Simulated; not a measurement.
# Al_i (6-fold void) in AlN (P6_3mc), charge +1

Wanted: the geometry of Al_i (6-fold void) at charge +1 in AlN (P6_3mc), and the states that it brings. We take a cell of 72 host atoms with 1 Al put in.

Method: plane-wave PAW DFT, r2SCAN; relaxation and single points of a defect supercell at fixed charge in a uniform background.

## Step 1: The structure

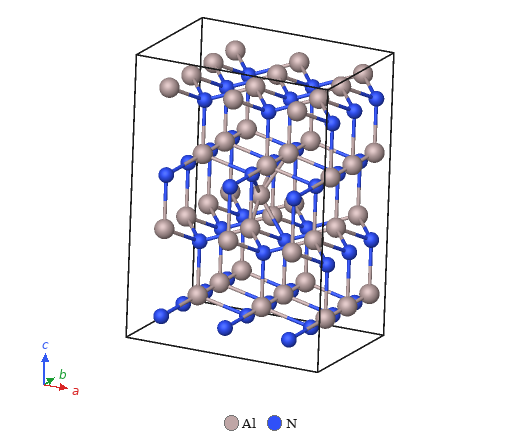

The starting structure, seen slightly off an axis (aluminium light grey, nitrogen blue). Some periodic images of atoms are drawn too.

The cell holds 73 atoms: 37 Al and 36 N. Cell: a = 9.320 Å, b = 9.320 Å, c = 9.957 Å, α = 90.0°, β = 90.0°, γ = 120.0°. It derives from AlN (space group P6_3mc). Nearest the centre at fractional (0.768, 0.717, 0.095): Al73 at 0.00 Å, N71 at 1.82 Å, Al65 at 1.82 Å, N60 at 1.82 Å, Al62 at 1.82 Å, N68 at 1.82 Å, Al70 at 1.82 Å, Al33 at 2.78 Å. The cell carries charge +1.

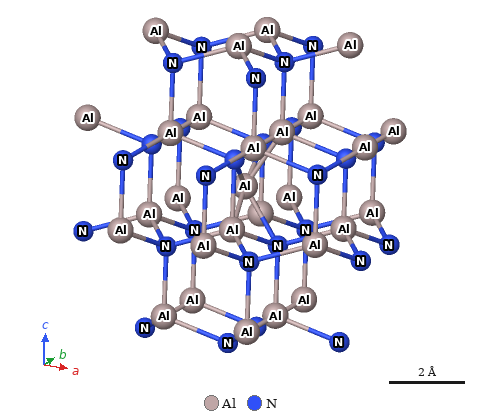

The atoms within 5 Å of the centre.

Coordinates:

```xyz
73
Lattice="9.3201 0.0000 0.0000 -4.6600 8.0714 0.0000 0.0000 0.0000 9.9571" Properties=species:S:1:pos:R:3 pbc="T T T"
Al    1.5533    0.8968    2.4853
Al    0.0000    1.7937    4.9746
N     1.5533    0.8968    4.3851
N     0.0000    1.7937    1.8958
Al    1.5533    0.8968    7.4639
Al    0.0000    1.7937    9.9532
N     1.5533    0.8968    9.3637
N     0.0000    1.7937    6.8744
Al    0.0000    3.5873    2.4853
Al   -1.5533    4.4841    4.9746
N     0.0000    3.5873    4.3851
N    -1.5533    4.4841    1.8958
Al    0.0000    3.5873    7.4639
Al   -1.5533    4.4841    9.9532
N     0.0000    3.5873    9.3637
N    -1.5533    4.4841    6.8744
Al   -1.5533    6.2778    2.4853
Al   -3.1067    7.1746    4.9746
N    -1.5533    6.2778    4.3851
N    -3.1067    7.1746    1.8958
Al   -1.5533    6.2778    7.4639
Al   -3.1067    7.1746    9.9532
N    -1.5533    6.2778    9.3637
N    -3.1067    7.1746    6.8744
Al    4.6600    0.8968    2.4853
Al    3.1067    1.7937    4.9746
N     4.6600    0.8968    4.3851
N     3.1067    1.7937    1.8958
Al    4.6600    0.8968    7.4639
Al    3.1067    1.7937    9.9532
N     4.6600    0.8968    9.3637
N     3.1067    1.7937    6.8744
Al    3.1067    3.5873    2.4853
Al    1.5533    4.4841    4.9746
N     3.1067    3.5873    4.3851
N     1.5533    4.4841    1.8958
Al    3.1067    3.5873    7.4639
Al    1.5533    4.4841    9.9532
N     3.1067    3.5873    9.3637
N     1.5533    4.4841    6.8744
Al    1.5533    6.2778    2.4853
Al    0.0000    7.1746    4.9746
N     1.5533    6.2778    4.3851
N     0.0000    7.1746    1.8958
Al    1.5533    6.2778    7.4639
Al    0.0000    7.1746    9.9532
N     1.5533    6.2778    9.3637
N     0.0000    7.1746    6.8744
Al    7.7667    0.8968    2.4853
Al    6.2134    1.7937    4.9746
N     7.7667    0.8968    4.3851
N     6.2134    1.7937    1.8958
Al    7.7667    0.8968    7.4639
Al    6.2134    1.7937    9.9532
N     7.7667    0.8968    9.3637
N     6.2134    1.7937    6.8744
Al    6.2134    3.5873    2.4853
Al    4.6600    4.4841    4.9746
N     6.2134    3.5873    4.3851
N     4.6600    4.4841    1.8958
Al    6.2134    3.5873    7.4639
Al    4.6600    4.4841    9.9532
N     6.2134    3.5873    9.3637
N     4.6600    4.4841    6.8744
Al    4.6600    6.2778    2.4853
Al    3.1067    7.1746    4.9746
N     4.6600    6.2778    4.3851
N     3.1067    7.1746    1.8958
Al    4.6600    6.2778    7.4639
Al    3.1067    7.1746    9.9532
N     4.6600    6.2778    9.3637
N     3.1067    7.1746    6.8744
Al    3.8171    5.7911    0.9459
```

Screening for the image-charge correction: ε∞ = (4.48, 4.48, 4.71), ε0 = (8.13, 8.13, 9.66), from a response run on this crystal (DFPT, PBEsol) at that run's own cell.

The cell's shortest repeat is 9.3 Å.

## Step 2: Geometry, r2SCAN

Random displacements of about 0.05 Å break the site symmetry at the start, so that the relaxation can reach a distorted minimum if there is one. Forces are taken at one point at (¼, ¼, ¼). The cell holds 1 electron fewer than the neutral one, with a uniform background that keeps it neutral on the whole.

Input file qp1.relax/input.yaml:

```yaml
crystal:
  lattice:
    - [3.10669606, 3.0e-08, 0.0]
    - [-1.55334806, 2.6904777, 0.0]
    - [0.0, 0.0, 4.97856035]
  atoms:
    - { symbol: Al, position: [0.66666667, 0.33333333, 0.49920451] }
    - { symbol: Al, position: [0.33333333, 0.66666667, 0.99920451] }
    - { symbol: "N", position: [0.66666667, 0.33333333, 0.88079549] }
    - { symbol: "N", position: [0.33333333, 0.66666667, 0.38079549] }
  supercell: [3, 3, 2]
  defects:
    - { interstitial: { symbol: Al, position: [0.768304, 0.717485, 0.095] } }
total_charge: 1
basis:
  ecutwfc: 500
  xc_grid: 2
hamiltonian:
  xc: r2scan
kpoints:
  mp_grid: { grid: [1, 1, 1], shift: [0.25, 0.25, 0.25] }
scf:
  occupations: { method: fixed }
  max_iter: 60
output:
  forces: true
  charged_corrections: { epsilon: [4.48, 4.48, 4.71], static_epsilon: [8.13, 8.13, 9.66] }
relax:
  f_tol: 0.02
  max_steps: 80
  random_displacement: { amplitude: 0.05, seed: 9109 }
checkpoint:
  write: "../qp1.relax.run"
  compress: false
  write_wavefunctions: true
  write_every: 100000
```

Command:

```bash
dft run input.yaml --threads 4 --pin off --max-ram 7536MiB --backend cpu --events-out ev --progress --plain --runs-dir out
```

Numbers of over 12 decimals in the logs are rounded to 6 here.

Log:

```text
[... repeated set-up lines and file paths are left out, and long positions are rounded to six places ...]
Engine: dft, aarch64-unknown-linux-gnu
Pseudopotentials: kind: paw
Pseudopotential: Al, paw, valence charge 3, recommended cutoff 500 eV (meta_gga), Al.paw
Pseudopotential: N, paw, valence charge 5, recommended cutoff 500 eV (meta_gga), N.paw
Functional definition: r2SCAN
  parameter k0 = 0.174
  parameter k1 = 0.065
  parameter a1 = 4.9479
  exchange = r2scan_x(k0 = k0, k1 = k1, a1 = a1)
  correlation = r2scan_c
Crystal: 73 atoms, lattice volume = 749.039 Å³
Basis set: ecut = 500 eV, 18913 PW (Γ), exchange–correlation on 144×144×150 points (8 copies of the dense FFT grid, shifted against one another)
Bands: 218, of which v1, the nominal top of the filled ones, is band 145 counted from 1 (144 counted from 0)
Symmetry: 1 space group operations
k-points: 1
Non-local potential: Al, projectors of the file, l = 0: 2, l = 1: 2, l = 2: 1
Non-local potential: N, projectors of the file, l = 0: 2, l = 1: 2, l = 2: 1
PAW form: soft (Blöchl's): semilocal exchange-correlation on the pseudo side does not see the compensation charge
PAW frozen core: Al, regenerated for the run's functional (the file was generated under x = pbe(κ = 0.804, μ = 0.219515), c = pbe(β = 0.066725))
PAW frozen core: N, regenerated for the run's functional (the file was generated under x = pbe(κ = 0.804, μ = 0.219515), c = pbe(β = 0.066725))
PAW one-centre angular grid: Al, 302 points (default); XC on 160 Gauss nodes
PAW one-centre angular grid: N, 302 points (default); XC on 160 Gauss nodes
Initial density: superposition of atomic densities (neutral atoms scaled as one to the charged cell's electrons: chi_scale 0, normalization atom), corrected by the library's trained network
Initial wavefunctions: pseudopotential atomic-orbital guess
Functional: x = r2scan, c = r2scan; τ floored in thin density (d = 2e-4 eV/Å³)
SCF iter   1: F=—  HF=-33953.086969 eV  |F-HF|=—  |Δ(HF+E_count)|=         —  Δρ=1.33e-2  dr2=2.44e0  dr2_τ=5.98e0  ethr=1.77e-3  ⟨swp⟩=5.0  Hψ=753  notcnv=0  defer=71
preconditioner: auto → Resta (q_TF=auto, 2.329 Å⁻¹)  ε∞=3.6  [insulator: Δε(μ)=1.147 eV  Ē_g=14.310 eV  n_scr=156 (ndim 8)  ℏωp=23.1 eV  f_vac=0.000  ε∞_Penn≈3.6]
SCF iter   2: F=—  HF=-33955.224234 eV  |F-HF|=—  |Δ(HF+E_count)|=    2.14e0  Δρ=7.22e-3  dr2=4.51e-1  dr2_τ=1.58e-2  ethr=8.42e-4  ⟨swp⟩=3.0  Hψ=373  notcnv=0  defer=71
SCF iter   3: F=—  HF=-33955.160767 eV  |F-HF|=—  |Δ(HF+E_count)|=   6.35e-2  Δρ=2.79e-3  dr2=8.77e-2  dr2_τ=4.27e-3  ethr=1.56e-4  ⟨swp⟩=3.0  Hψ=298  notcnv=0  defer=71
SCF iter   4: F=—  HF=-33955.160708 eV  |F-HF|=—  |Δ(HF+E_count)|=   5.84e-5  Δρ=1.89e-3  dr2=4.96e-2  dr2_τ=1.38e-3  ethr=3.02e-5  ⟨swp⟩=3.0  Hψ=374  notcnv=0  defer=71
SCF iter   5: F=—  HF=-33955.156010 eV  |F-HF|=—  |Δ(HF+E_count)|=   4.70e-3  Δρ=1.00e-3  dr2=1.26e-2  dr2_τ=1.53e-4  ethr=1.71e-5  ⟨swp⟩=2.0  Hψ=153  notcnv=0  defer=71
SCF iter   6: F=—  HF=-33955.154426 eV  |F-HF|=—  |Δ(HF+E_count)|=   1.58e-3  Δρ=3.44e-4  dr2=1.71e-3  dr2_τ=2.09e-5  ethr=4.36e-6  ⟨swp⟩=2.0  Hψ=259  notcnv=0  defer=71
SCF iter   7: F=—  HF=-33955.153675 eV  |F-HF|=—  |Δ(HF+E_count)|=   7.51e-4  Δρ=3.78e-5  dr2=9.28e-6  dr2_τ=8.38e-7  ethr=5.88e-7  ⟨swp⟩=2.0  Hψ=258  notcnv=0  defer=70
SCF iter   8: F=-33955.153676 eV  HF=-33955.153679 eV  |F-HF|=3.45e-6  |Δ(HF+E_count)|=   4.36e-6  Δρ=1.83e-5  dr2=5.18e-6  dr2_τ=1.23e-7  ethr=3.20e-9  ⟨swp⟩=5.0  Hψ=622  notcnv=0
SCF 1 converged in 8 iterations: F = -33955.153676 eV  dr2 = 5.18e-6
  greatest PAW one-centre occupation: 0.806 electrons in one spin orbital (limit 2), on the N atom at site 59 (counted from 0), in its partial waves of l = 0
relax step   1: F+E_penalty+E_count = -33955.15367557 eV  Δ(F+E_penalty+E_count) = +0.000e0 eV  max|allowed force component| = 1.413e1 eV/Å  Δτ_max = 0.0000 Å  (8 SCF iters, dr2 threshold 1.00e-5 eV, accepted)
[... the SCF cycles and remarks between the steps are left out from here to the last step ...]
relax step   2: F+E_penalty+E_count = -33963.28760343 eV  Δ(F+E_penalty+E_count) = -8.134e0 eV  max|allowed force component| = 5.313e0 eV/Å  Δτ_max = 0.1978 Å  (6 SCF iters, dr2 threshold 1.00e-4 eV, accepted)
relax step   3: F+E_penalty+E_count = -33966.70979216 eV  Δ(F+E_penalty+E_count) = -3.422e0 eV  max|allowed force component| = 1.306e0 eV/Å  Δτ_max = 0.1956 Å  (6 SCF iters, dr2 threshold 1.00e-4 eV, accepted)
relax step   4: F+E_penalty+E_count = -33967.04754177 eV  Δ(F+E_penalty+E_count) = -3.377e-1 eV  max|allowed force component| = 8.826e-1 eV/Å  Δτ_max = 0.0733 Å  (5 SCF iters, dr2 threshold 1.00e-4 eV, accepted)
relax step   5: F+E_penalty+E_count = -33967.46633327 eV  Δ(F+E_penalty+E_count) = -4.188e-1 eV  max|allowed force component| = 9.532e-1 eV/Å  Δτ_max = 0.2000 Å  (6 SCF iters, dr2 threshold 4.87e-5 eV, accepted)
relax step   6: F+E_penalty+E_count = -33967.75741187 eV  Δ(F+E_penalty+E_count) = -2.911e-1 eV  max|allowed force component| = 7.102e-1 eV/Å  Δτ_max = 0.1946 Å  (6 SCF iters, dr2 threshold 1.00e-4 eV, accepted)
relax step   7: F+E_penalty+E_count = -33968.02526124 eV  Δ(F+E_penalty+E_count) = -2.678e-1 eV  max|allowed force component| = 4.271e-1 eV/Å  Δτ_max = 0.2000 Å  (6 SCF iters, dr2 threshold 1.00e-4 eV, accepted)
relax step   8: F+E_penalty+E_count = -33968.09646781 eV  Δ(F+E_penalty+E_count) = -7.121e-2 eV  max|allowed force component| = 5.957e-1 eV/Å  Δτ_max = 0.0792 Å  (6 SCF iters, dr2 threshold 6.60e-5 eV, accepted)
relax step   9: F+E_penalty+E_count = -33968.25500701 eV  Δ(F+E_penalty+E_count) = -1.585e-1 eV  max|allowed force component| = 3.075e-1 eV/Å  Δτ_max = 0.2000 Å  (6 SCF iters, dr2 threshold 1.00e-4 eV, accepted)
relax step  10: F+E_penalty+E_count = -33968.27017266 eV  Δ(F+E_penalty+E_count) = -1.517e-2 eV  max|allowed force component| = 3.877e-1 eV/Å  Δτ_max = 0.1409 Å  (6 SCF iters, dr2 threshold 2.52e-5 eV, accepted)
relax step  11: F+E_penalty+E_count = -33968.30445112 eV  Δ(F+E_penalty+E_count) = -3.428e-2 eV  max|allowed force component| = 1.635e-1 eV/Å  Δτ_max = 0.0667 Å  (5 SCF iters, dr2 threshold 4.01e-5 eV, accepted)
relax step  12: F+E_penalty+E_count = -33968.21356453 eV  Δ(F+E_penalty+E_count) = +9.089e-2 eV  max|allowed force component| = 1.769e0 eV/Å  Δτ_max = 0.1118 Å  (6 SCF iters, dr2 threshold 4.76e-6 eV, rejected (line search))
relax step  13: F+E_penalty+E_count = -33968.31367241 eV  Δ(F+E_penalty+E_count) = -9.221e-3 eV  max|allowed force component| = 1.422e-1 eV/Å  Δτ_max = 0.0227 Å  (7 SCF iters, accepted)
relax step  14: F+E_penalty+E_count = -33968.31772152 eV  Δ(F+E_penalty+E_count) = -4.049e-3 eV  max|allowed force component| = 8.878e-2 eV/Å  Δτ_max = 0.0507 Å  (6 SCF iters, dr2 threshold 3.60e-6 eV, accepted)
relax step  15: F+E_penalty+E_count = -33968.31966062 eV  Δ(F+E_penalty+E_count) = -1.939e-3 eV  max|allowed force component| = 3.498e-2 eV/Å  Δτ_max = 0.0063 Å  (4 SCF iters, dr2 threshold 3.07e-6 eV, accepted)
SCF iter   1: F=—  HF=-33968.320540 eV  |F-HF|=—  |Δ(HF+E_count)|=         —  Δρ=1.27e-4  dr2=1.72e-4  dr2_τ=2.52e-4  ethr=6.71e-7  ⟨swp⟩=4.0  Hψ=423  notcnv=0  defer=71
SCF iter   2: F=—  HF=-33968.320502 eV  |F-HF|=—  |Δ(HF+E_count)|=   3.77e-5  Δρ=6.05e-5  dr2=3.05e-5  dr2_τ=9.20e-7  ethr=5.94e-8  ⟨swp⟩=2.0  Hψ=227  notcnv=0  defer=69
SCF iter   3: F=—  HF=-33968.319933 eV  |F-HF|=—  |Δ(HF+E_count)|=   5.69e-4  Δρ=1.77e-5  dr2=2.07e-6  dr2_τ=3.74e-7  ethr=1.05e-8  ⟨swp⟩=2.0  Hψ=258  notcnv=0  defer=69
SCF iter   4: F=—  HF=-33968.319933 eV  |F-HF|=—  |Δ(HF+E_count)|=   6.11e-8  Δρ=5.39e-6  dr2=2.09e-7  dr2_τ=2.29e-8  ethr=7.14e-10  ⟨swp⟩=2.0  Hψ=294  notcnv=0  defer=69
SCF iter   5: F=-33968.319933 eV  HF=-33968.319933 eV  |F-HF|=6.28e-9  |Δ(HF+E_count)|=   5.35e-8  Δρ=1.64e-6  dr2=1.86e-8  dr2_τ=3.27e-9  ethr=3.45e-11  ⟨swp⟩=4.0  Hψ=513  notcnv=0
SCF 16 converged in 5 iterations: F = -33968.319933 eV  dr2 = 1.86e-8
relax step  16: F+E_penalty+E_count = -33968.31993336 eV  Δ(F+E_penalty+E_count) = -2.727e-4 eV  max|allowed force component| = 1.001e-2 eV/Å  Δτ_max = 0.0020 Å  (5 SCF iters, accepted)
NSCF: frozen V_eff on 1 k-points
the band table was solved once a step of the walk had ended and its energy, with any forces and stress, was formed, with the checks that follow a solve (1182 applications of the Hamiltonian). They found nothing against the state; [...]
iter 1 solved again at ethr=6.40e-12 eV; its pass at ethr=3.10e-3 eV (dr2=1.86e-8 eV) is discarded
SCF iter   1: F=—  HF=-33968.319933 eV  |F-HF|=—  |Δ(HF+E_count)|=         —  Δρ=1.63e-6  dr2=1.86e-8  dr2_τ=3.26e-9  ethr=6.40e-12  ⟨swp⟩=1.0  Hψ=606  notcnv=0
SCF iter   2: F=-33968.319933 eV  HF=-33968.319933 eV  |F-HF|=1.45e-9  |Δ(HF+E_count)|=  4.80e-10  Δρ=6.46e-7  dr2=2.95e-9  dr2_τ=5.10e-10  ethr=6.40e-12  ⟨swp⟩=3.0  Hψ=512  notcnv=0
SCF 17 converged in 2 iterations: F = -33968.319933 eV  dr2 = 2.95e-9
NSCF: frozen V_eff on 1 k-points
the band table was solved once a step of the walk had ended and its energy, with any forces and stress, was formed, with the checks that follow a solve (785 applications of the Hamiltonian). They found nothing against the state; [...]
SCF converged after 2 iterations
Free energy (F): -33968.319933 eV
Harris-Foulkes:  -33968.319933 eV  (|F-HF|=1.45e-9)
Internal energy: -33968.319933 eV  (E = F + TS)
E sigma→0 (E₀):  -33968.319933 eV
Fermi energy:    10.169542 eV
--- Per-component energies (eV) ---
  E_band       = 466.314262
  E_kinetic    = 5819.650491
  E_local      = -8090.200708  (includes V_loc(G=0)·N_el)
  E_nonlocal   = 1969.326393
  E_hartree    = 2855.581237
  E_xc         = -3596.625869
  E_vxc        = -4322.737832  (∫ρ·V_xc dr)
  E_paw        = -22164.250256  (= ΣΔE_a)
  E_vpaw       = -852.680060  (= ΣTr[D̂ρ^β])
  E_aug_tail   = 0.000666  (compensation charges beyond the density's cutoff)
  E_vtau       = 231.792865  (kinetic-family band-sum trace: ∫τ·v_τ [+ j·A + Jᵃ·Aᵃ] dr)
  E_ewald      = -10758.513565
  E_core_change = -3.288323  (= ΣΔE_core)
  E_smearing   = -0.000000  (= −TS)
  E_closure    = 0.000000  (closes the sum)
  E_deformation_potential = 17.574817  (in the stress; not in F)
  Σ components = -33968.319933   (vs F -33968.319933, Δ=0.00e0)
--- Forces (eV/Å), atoms counted from 1 ---
  atom   1  Al    -0.00070807    -0.00170644    -0.00018821
  atom   2  Al    -0.00114652    -0.00220244     0.00045817
  [... 30 atoms left out ...]
  atom  33  Al    -0.00074457     0.00191024    -0.00236365
  [... 5 atoms left out ...]
  atom  39  N      0.00036804     0.00716955     0.00303411
  [... 1 atom left out ...]
  atom  41  Al    -0.00033409    -0.00537565    -0.00157944
  [... 18 atoms left out ...]
  atom  60  N     -0.00001034    -0.00088096     0.00708080
  [... 1 atom left out ...]
  atom  62  Al     0.00502678    -0.00514617    -0.00729571
  [... 2 atoms left out ...]
  atom  65  Al     0.00111803    -0.00578520    -0.00174278
  [... 2 atoms left out ...]
  atom  68  N     -0.00011920     0.00094566     0.01016032
  [... 1 atom left out ...]
  atom  70  Al    -0.00088823     0.00193267     0.00763910
  atom  71  N      0.00103834    -0.00100006    -0.00555028
  [... 1 atom left out ...]
  atom  73  Al     0.00407556     0.00581248    -0.00861977
  max |Σ_I F_I| component: 1.18e-2 eV/Å
--- Charged-cell corrections in eV (Makov–Payne, q = +1.000 e, ε = [8.130, 8.130, 9.660]) ---
  F (periodic)     = -33968.319933  (uncorrected; the corrections below are reported, never added to it)
  E_corr1          = +0.263119  (monopole, q²α_M/2ε̄L, of the cell on which ε is isotropic)
  F Makov-Payne    = -33968.056815  (F + E_corr1; no measured alignment; for a localised charge, not one spread in a band: unchecked)
  no potential alignment in this run, which stands beside a crystal: run the host's input off dft write-host-input, and read the two finished runs by dft place-levels (neither reads a slab, a wire or a sheet, whose cell leaves a vacuum)
--- Band table (eV) ---
  k-point 0: bands = ["-8.8626", "-8.4875", "-8.3176", "-8.1954", [... 210 left out ...] "18.0724", "18.1448", "18.3042", "18.3892"]
--- Relaxed structure (16 steps of the walk, 15 accepted, 0 SCFs on fresh bases) ---
  F+E_penalty+E_count = -33968.31993336 eV   max|allowed force component| = 1.001e-2 eV/Å
  atoms:
    - { symbol: Al, position: [0.224513, 0.113821, 0.247912] }
    - { symbol: Al, position: [0.114108, 0.224717, 0.500226] }
    [... 30 atoms left out ...]
    - { symbol: Al, position: [0.550334, 0.432256, 0.259293] }
    [... 5 atoms left out ...]
    - { symbol: N, position: [0.554234, 0.440394, 0.933877] }
    [... 1 atom left out ...]
    - { symbol: Al, position: [0.542705, 0.789198, 0.277761] }
    [... 18 atoms left out ...]
    - { symbol: N, position: [0.778312, 0.567483, 0.193214] }
    [... 1 atom left out ...]
    - { symbol: Al, position: [0.782327, 0.560568, 0.980504] }
    [... 2 atoms left out ...]
    - { symbol: Al, position: [0.915656, 0.789679, 0.277851] }
    [... 2 atoms left out ...]
    - { symbol: N, position: [0.774503, 0.879591, 0.247050] }
    [... 1 atom left out ...]
    - { symbol: Al, position: [0.768188, 0.868693, 0.940789] }
    - { symbol: N, position: [0.908570, 0.777763, 0.914335] }
    [... 1 atom left out ...]
    - { symbol: Al, position: [0.684810, 0.700604, 0.133792] }
```

The job ended after 3.1 min (4 threads of Arm Neoverse V1, shared host; peak memory 1.6 GiB).

Relaxation path:

| step | energy less that of the first step (eV) | largest force component (eV/Å) |
| --- | --- | --- |
| 1 | 0.0000 | 14.1259 |
| 2 | -8.1339 | 5.3129 |
| 3 | -11.5561 | 1.3055 |
| 4 | -11.8939 | 0.8826 |
| 5 | -12.3127 | 0.9532 |
| 6 | -12.6037 | 0.7102 |
| 7 | -12.8716 | 0.4271 |
| 8 | -12.9428 | 0.5957 |
| 9 | -13.1013 | 0.3075 |
| 10 | -13.1165 | 0.3877 |
| 11 | -13.1508 | 0.1635 |
| 12 | -13.0599 | 1.7690 |
| 13 | -13.1600 | 0.1422 |
| 14 | -13.1640 | 0.0888 |
| 15 | -13.1660 | 0.0350 |
| 16 | -13.1663 | 0.0100 |

Relaxation step 12 was tried and not accepted.

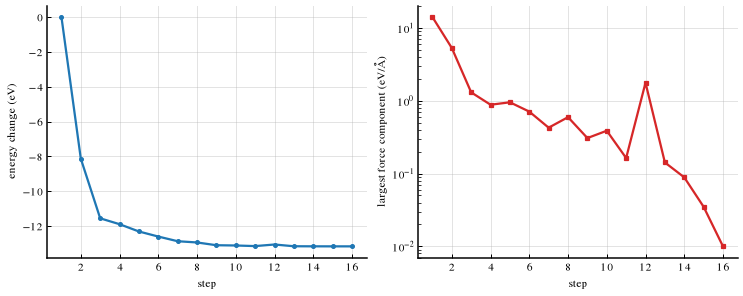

Energy and largest force along the relaxation.

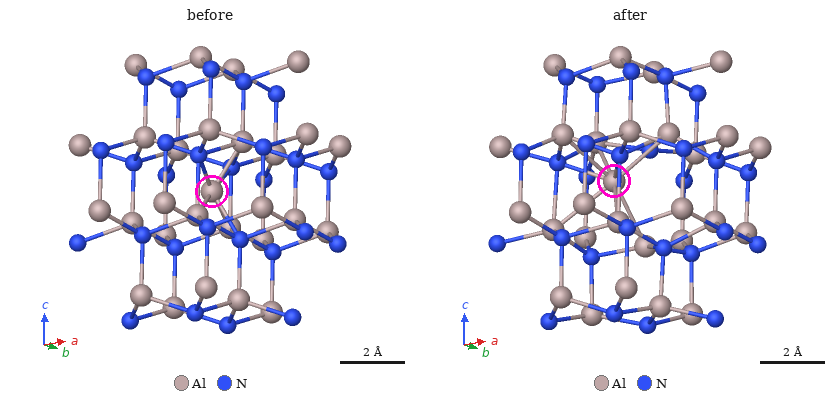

Before and after: the atoms that start within 5 Å of the centre. Al73, which moves most, is ringed if it is among them.

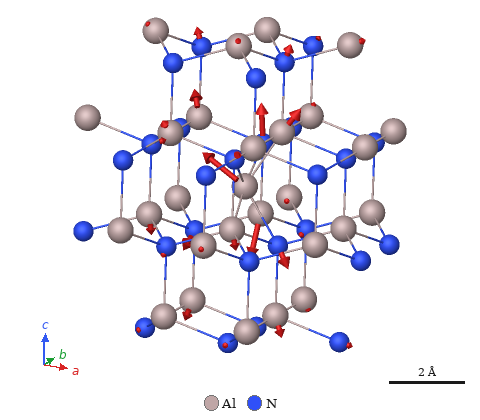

Displacements in the relaxation from the typed sites near the centre, exaggerated, the mean shift taken out; the longest in the cell stands for 0.81 Å.

The atoms that moved most (Å, from the sites as typed, ahead of the random displacement, the mean shift of all atoms taken out):

| atom | dx | dy | dz | length |
| --- | --- | --- | --- | --- |
| Al73 | -0.699 | -0.140 | 0.391 | 0.813 |
| Al70 | 0.005 | -0.166 | -0.581 | 0.604 |
| N68 | 0.013 | -0.078 | 0.569 | 0.574 |
| Al65 | 0.195 | 0.093 | 0.286 | 0.358 |
| Al41 | -0.172 | 0.089 | 0.285 | 0.345 |
| N71 | 0.184 | -0.003 | -0.255 | 0.314 |
| N47 | -0.172 | -0.005 | -0.259 | 0.312 |
| N67 | 0.086 | -0.006 | 0.200 | 0.218 |

The largest force component ends at 0.0100 eV/Å, within the tolerance of 0.02 eV/Å. The energy fell by 13.17 eV, counted from the randomly displaced start.

Neighbours of Al73 at the end:

| atom | distance (Å) |
| --- | --- |
| N68 | 1.833 |
| N60 | 1.931 |
| N36 | 1.934 |
| Al70 | 2.352 |
| Al41 | 2.363 |
| Al65 | 2.364 |
| Al62 | 2.459 |
| Al38 | 2.459 |
| Al33 | 2.501 |

(Continued in part 2 of 2.)

[Logs are printed without paths, hosts, clocks, repeated set-up lines and the standing remarks that a program may print on its own settings, such as how far it seeks lower states.]

[Hosts, paths, dates, database ids (printed as entryN), source tags and the programs' standing remarks are cut or masked in the printed files.]

[A defect's name tells the site on which it was built; relaxed atoms can leave that site.]

[For some hosts the program warned that the k-mesh of the response run may be too coarse for force constants and the static dielectric constant; such warnings are not shown here.]
